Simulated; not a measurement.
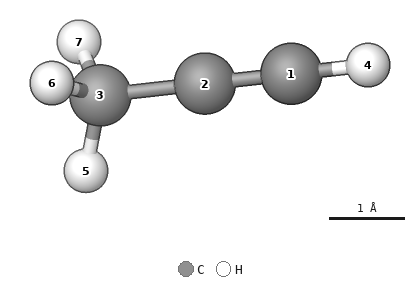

**Figure 1.** The structure (ball-and-stick view, seen at a tilt; atoms are numbered from 1 in the order of the input).

## C$_{3}$H$_{4}$: single-point calculation

System: C$_{3}$H$_{4}$.
Method: RKS B3LYP-D4/def2-TZVPP.

The geometry comes from this level: PBE0-D4/def2-TZVP. Figures and captions count atoms from 1; the log counts them from 0 in places.

Input:
```yaml
crystal:
  periodic: [false, false, false]
  atoms:
    - {symbol: C, position_ang: [-1.338730, -0.679538, -0.797920]}
    - {symbol: C, position_ang: [-0.387756, -0.206806, -0.239357]}
    - {symbol: C, position_ang: [0.760967, 0.364169, 0.435282]}
    - {symbol: H, position_ang: [-2.181948, -1.098679, -1.293233]}
    - {symbol: H, position_ang: [1.267987, 1.089453, -0.205408]}
    - {symbol: H, position_ang: [0.459403, 0.875738, 1.352314]}
    - {symbol: H, position_ang: [1.481278, -0.412537, 0.702622]}
basis:
  gaussian: {orbitals: def2-TZVPP}
hamiltonian: {xc: {name: B3LYP}, dispersion: d4}
output: {forces: true, orbitals: {seedname: orbitals}}
```

Run on 4 threads of Arm Neoverse V1, 23 GiB of memory available, shared host.

Launch command:
```bash
dft run in.yaml --threads 4 --pin off --events-out ev --progress --plain --max-ram 10444MiB
```

Log:
```
Functional definition: B3LYP
  name "B3LYP"
  cite "Stephens, Devlin, Chabalowski & Frisch, J. Phys. Chem. 98, 11623 (1994) doi:10.1021/j100096a001"
  cite "Becke, Phys. Rev. A 38, 3098 (1988) doi:10.1103/PhysRevA.38.3098"
  cite "Lee, Yang & Parr, Phys. Rev. B 37, 785 (1988) doi:10.1103/PhysRevB.37.785"
  cite "Vosko, Wilk & Nusair, Can. J. Phys. 58, 1200 (1980) doi:10.1139/p80-159"
  parameter a0 = 0.2
  parameter ax = 0.72
  parameter ac = 0.81
  exchange = (1 - a0 - ax)*slater_x + ax*b88_x + a0*exact_x
  correlation = (1 - ac)*vwn_rpa_c + ac*lyp_c
776 factors; their error is unknown
mean field evaluation 1: about -3168.4347 eV, gradient 5.5e1 eV
mean field evaluation 2: about -3166.7224 eV, gradient 5.9e1 eV
mean field evaluation 4: about -3175.6647 eV, gradient 6.5e0 eV
mean field evaluation 8: about -3175.7575 eV, gradient 1.7e-2 eV
mean field evaluation 16: about -3175.7521 eV, gradient 5.1e-5 eV
mean field -3175.75211477 eV, -116.7067376156 hartree, gradient 5.1e-5 eV, S^2 0.000000; 0 other end points of the search recorded, 0 dependent functions left out
the calculation of the forces begins
reference -3175.75234647 eV, -116.7067461304 hartree; 11, 11 occupied and 138, 138 virtual orbitals, 776 factors
Total energy: -3175.88193784 eV, -116.7115085257 hartree
Atom 0 at    -1.338730    -0.679538    -0.797920 Å, force    -0.054720    -0.027119    -0.032180 eV/Å
Atom 1 at    -0.387756    -0.206806    -0.239357 Å, force    -0.167010    -0.083120    -0.098183 eV/Å
Atom 2 at     0.760967     0.364169     0.435282 Å, force     0.126696     0.063002     0.074474 eV/Å
Atom 3 at    -2.181948    -1.098679    -1.293233 Å, force     0.086192     0.042839     0.050702 eV/Å
Atom 4 at     1.267987     1.089453    -0.205408 Å, force    -0.005785    -0.023714     0.037920 eV/Å
Atom 5 at     0.459403     0.875738     1.352314 Å, force     0.029809    -0.014337    -0.030690 eV/Å
Atom 6 at     1.481278    -0.412537     0.702622 Å, force    -0.015182     0.042449    -0.002043 eV/Å
Dipole moment:     0.136243     0.067715     0.079999 e Å
```

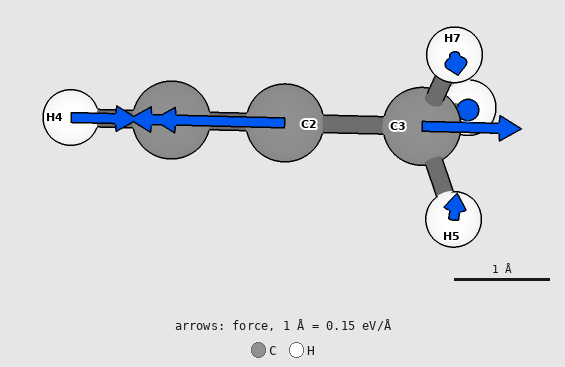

**Figure 2.** Forces on the atoms as blue arrows (ball-and-stick view, seen at an oblique angle; atoms are numbered from 1 in the order of the input). The largest act on C2 (0.21 eV/Å); C3 (0.16 eV/Å); H4 (0.11 eV/Å); C1 (0.07 eV/Å). The geometry is not a stationary point of this energy.

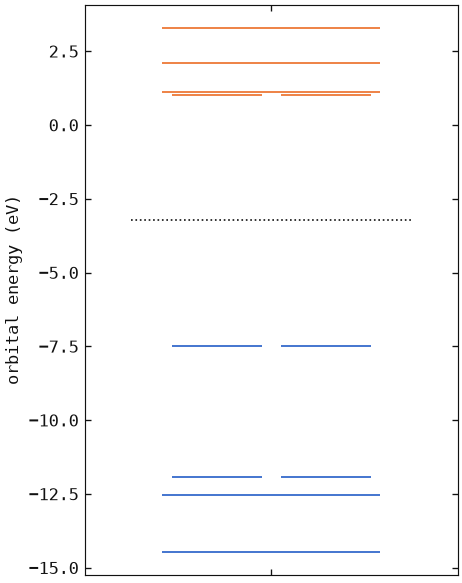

**Figure 3.** Orbital energies near the frontier; the dotted line parts filled from empty levels, and levels within 0.02 eV of each other stand side by side. Highest filled −7.49 eV, lowest empty 1.02 eV, 8.51 eV apart.

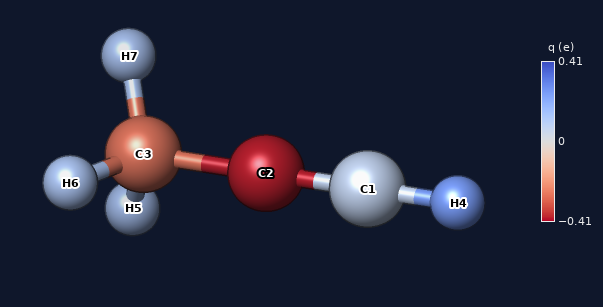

**Figure 4.** Mulliken charges, as the colour of each atom (ball-and-stick view, seen at a tilt; atoms are numbered from 1 in the order of the input). By element: C −0.39 to +0.07 and H +0.11 to +0.25 e.

Summary:

| quantity | value |
| --- | --- |
| outcome | converged |
| total energy | −3175.8819 eV |
| mean-field energy | −3175.7523 eV |
| dispersion energy | −0.1296 eV |
| SCF solution under orbital rotations | stable |
| HOMO | −7.49 eV |
| LUMO | 1.02 eV |
| largest force (length of the vector) | 0.211 eV/Å |
| dipole moment | 0.83 D |
| wall time | 0.95 s (CPU time 3.3 s) |
| peak memory | 0.22 GiB |
